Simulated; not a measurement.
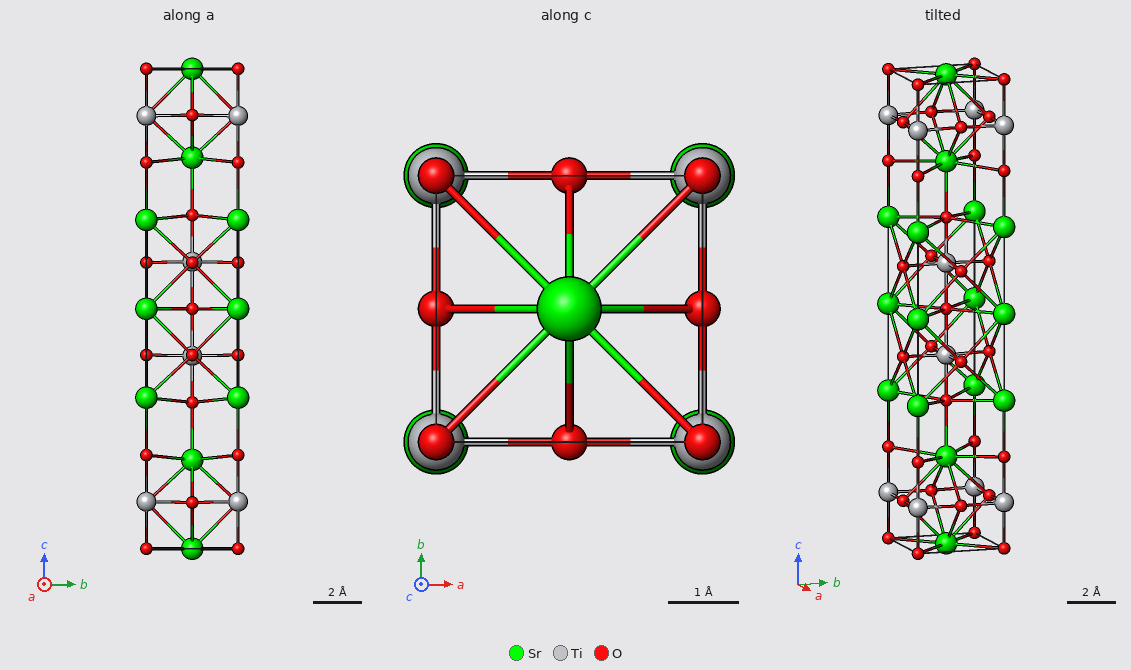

Structure drawing (ball-and-stick), viewed along the a axis, along the c axis and slightly off an axis. The conventional unit cell is outlined; an atom on or near a face, edge or corner is repeated at each equivalent position.

> Which compound is drawn?

Sr3Ti2O7. The cell holds 6 Sr, 4 Ti, 14 O, counting shared atoms by their share.

> What are the crystal system and the lattice centring?

Body-centred tetragonal.

> What are the neighbours of Ti?

Six O in an octahedral arrangement at about 1.9 Å.

> What is the topology of the bonding, in broad terms?

With all bonds counted the structure is a three-dimensional framework. Leaving out the bonds to Sr, what remains is Ti2O7 layers parallel to (001).

The cell started as a structure as deposited in the Crystallography Open Database. The cell was then strained or its atoms displaced on purpose. The atoms were relaxed in a fixed cell with DFT, PBE, plane-wave PAW, scalar-relativistic, frozen cores.

At this level of theory the cell isn't at rest (compressed, at 10 GPa), so its distances can differ from those at equilibrium, the more so the softer the solid.

Timing: the run behind this (12 atoms in its input) took 65 s of wall time on 4 threads of Intel Xeon Platinum 8259CL (Skylake/Cascade Lake), with a peak memory of 1.3 GiB. Command: `dft run input.yaml --threads 4 --pin off --max-ram 8192MiB --backend cpu --events-out ev --progress --plain --runs-dir out`. The host was shared, so the time is rough. The program was a development build.
